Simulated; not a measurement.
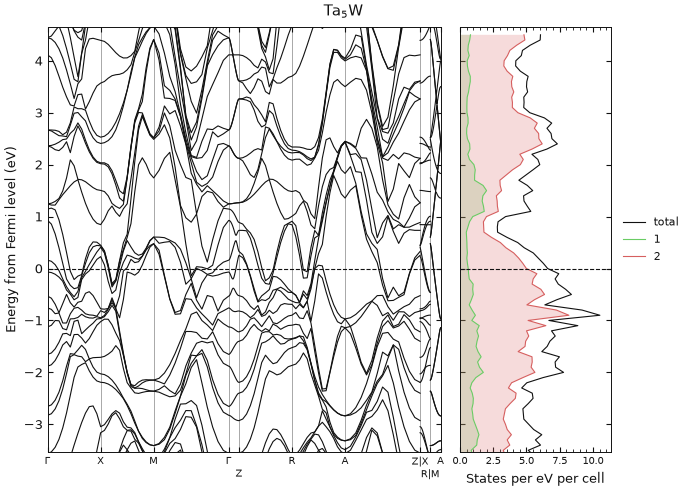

Band structure and density of states. Energies are counted from the Fermi level. The partial curves are projected on Löwdin-orthogonalised atomic shells.

Calculation on Ta₅W, space group P4/mmm, 6 atoms in the cell.

Level of theory: DFT PBE, scalar-relativistic, plane waves, PAW, no spin polarisation, 14×14×4 k mesh, Gaussian smearing of 0.1 eV.

Assign each number in the legend. The candidates: Ta 5d, W 5d.

1 is W 5d; 2 is Ta 5d.

Does this material conduct, going by its bands?

A metal: 6 bands cross the Fermi level along this path.

The structure is an invented one, so it need not be a known or stable phase. Spin-orbit coupling is left out, which matters for W and Ta.

Timing: the PBE single point behind this (6 atoms in its input) took 4.9 min (wall time) on one thread of Intel Xeon at 2.5 GHz (Skylake/Cascade Lake), with a peak memory of 0.83 GiB. The host was shared, and the program was a development build.
